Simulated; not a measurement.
# Infrared spectrum of CuI from first principles

Marshite (CuI) in the cubic space group F4̄3m, a = 5.862 Å. Zone-centre modes computed with LDA by linear response (a plane-wave cutoff of 420 eV and 8 × 8 × 8 k-points), at the computed lattice constants. Each line is drawn with a width of 10 cm⁻¹, chosen for the plot; the lines are those of transverse modes, and the longitudinal ones of polar modes lie higher.

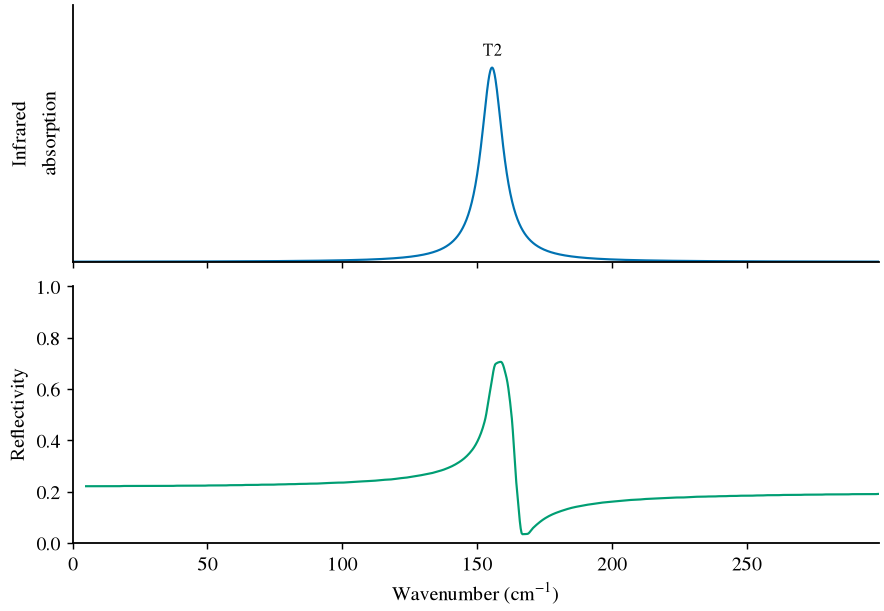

With two atoms in the primitive cell there are 3 optical modes. The two transverse ones lie at 155.6 cm⁻¹; the longitudinal one is lifted by its electric field. The vibrations raise the dielectric constant from 6.83 (electrons alone) to 7.71. By the Lyddane–Sachs–Teller relation the longitudinal partner of the single infrared mode then lies at 165 cm⁻¹. The reflectivity treats each mode as an oscillator whose damping is assumed to be 2 % of its frequency.

The run (DFPT phonons, LDA, CuI, 2 atoms, k-mesh 8×8×8, cutoff 420 eV) took 15 s on 2 threads of AMD EPYC 9R45 (Zen 5), shared host.
